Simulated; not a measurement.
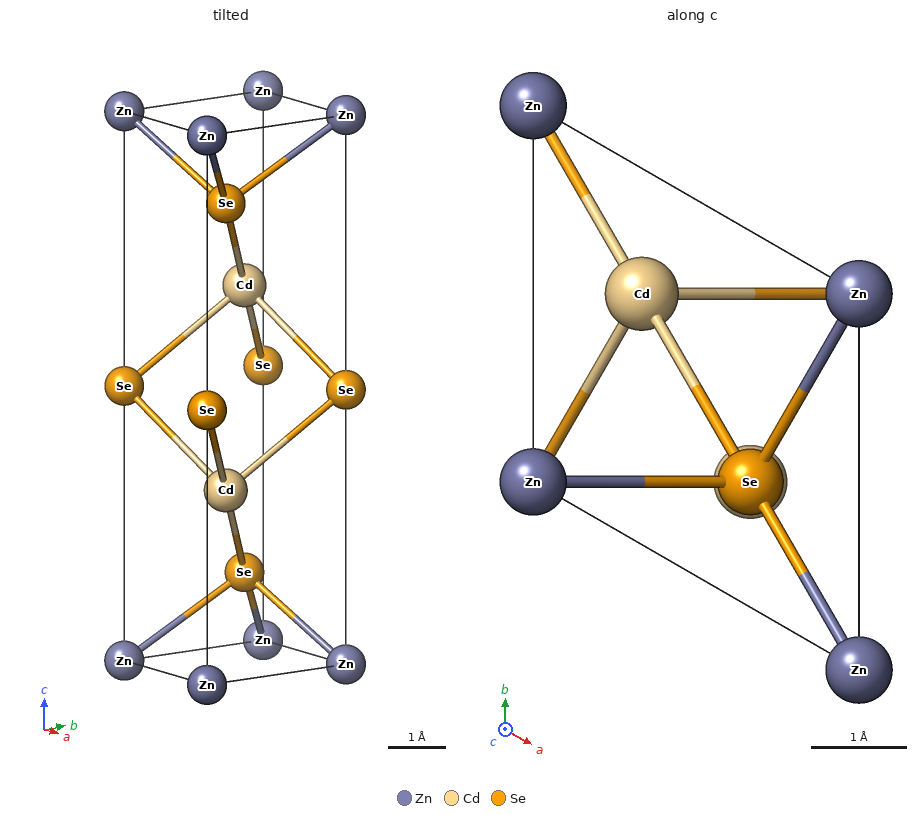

We look at a ball-and-stick model of the crystal slightly off an axis and along the c axis. The parallelepiped is the conventional unit cell. Cell: a = 3.96 Å, b = 3.96 Å, c = 9.78 Å, α = 90.00°, β = 90.00°, γ = 120.00°.

The initial geometry was a structure type filled with these elements by a generator (whether the compound takes this form wasn't checked). Earlier steps of the study, as a rule a relaxation of our own, may have changed the cell and positions, so they can lie some per cent off the listed ones. A calculation with the program used it as input.

Q: Describe the arrangement of the atoms.

A: The structure is one of ZnCd$_{2}$Se$_{3}$. Space group: P-3m1 (No. 164). Lattice: primitive hexagonal. In the cell are 1 Zn, 2 Cd, 3 Se, which makes 1 formula unit. About every Zn there are six Se in an octahedral arrangement at about 2.7 Å. Each Cd has six Se in an octahedral arrangement at about 2.8 Å. Se takes two kinds of site: 1b with six Cd in an octahedral arrangement at about 2.8 Å; 2d with three Zn and three Cd in an octahedral arrangement (about 2.7 Å to Zn, 2.9 Å to Cd). The bonds build a three-dimensional framework.

All computed values are from the program, DFT PBE, scalar-relativistic, plane waves, PAW. Settings: a cutoff energy of 420 eV, k-mesh 12×12×4, Gaussian smearing of 0.1 eV, no spin polarisation.

Q: How large a gap does the method give, if there is one?

A: A metal: bands cross the Fermi level.

Q: Predict the Bader charges.

A: Zn +0.79 e; Cd +0.78 e; Se -0.78 e.

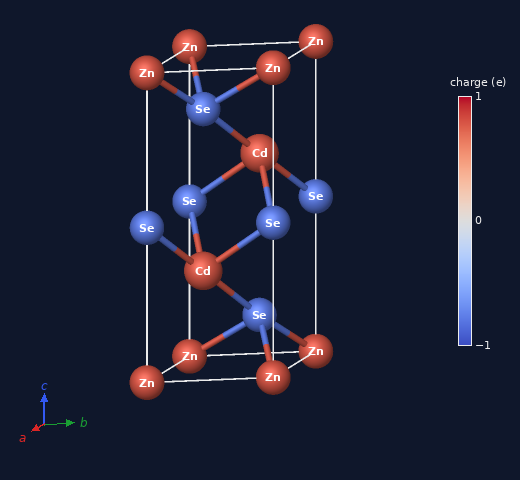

The atoms coloured by those charges. The run's cell of 6 atoms is drawn.

Q: Does this geometry sit at a stationary point of the energy?

A: Yes. The largest force is 0.01 eV/Å. The pressure is 0.0 GPa, close to zero.

Time and hardware: the PBE single point behind this (6 atoms in its input) took 3.9 min of wall time on one thread of Intel Xeon at 2.5 GHz (Skylake/Cascade Lake), with a peak memory of 0.94 GiB. Command: `dft run input.yaml --threads 1 --pin off --max-ram 2560MiB --backend cpu --events-out ev --progress --plain --runs-dir out`. The host was shared with other jobs. The program was a development build.
